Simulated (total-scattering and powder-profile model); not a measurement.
# Peak widths in the powder pattern of Ni₃Pb₂Se₂: size and strain

Ni₃Pb₂Se₂, trigonal, space group R3̄m (No. 166), a = 5.617 Å and c = 14.286 Å. The lines were simulated for Cu Kα₁ radiation with everything equal but the crystallites: large ones, ones of 12 nm and 8 nm, and ones with a microstrain of 0.4 %. The left panel shows the shape that the simulation gives one line, without its neighbours; the right one shows the widths of all lines.

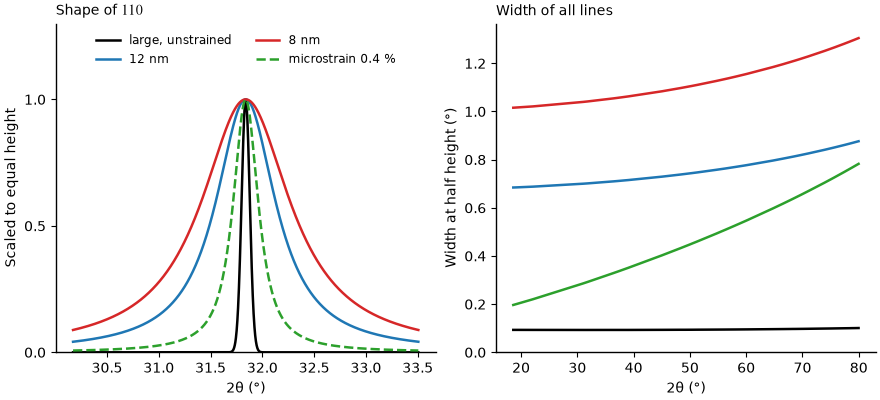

(110) at 31.8° is 0.093° wide for large, unstrained crystallites, which is the instrument's share, and 1.042° for crystallites of 8 nm. Scherrer's formula D = 0.9λ/(β cos θ), with the difference of 0.949° as β, gives 8.7 nm against the 8 nm put in; the two widths don't simply add, since the instrument's part is Gaussian and that of the size Lorentzian. Microstrain, a spread of the lattice constants, broadens lines by 4ε tan θ and so acts most at high angles (0.197° to 0.783° wide over this range at 0.4 %), while the size broadens them by 1/cos θ, nearly evenly at low angles. That difference tells the two apart.
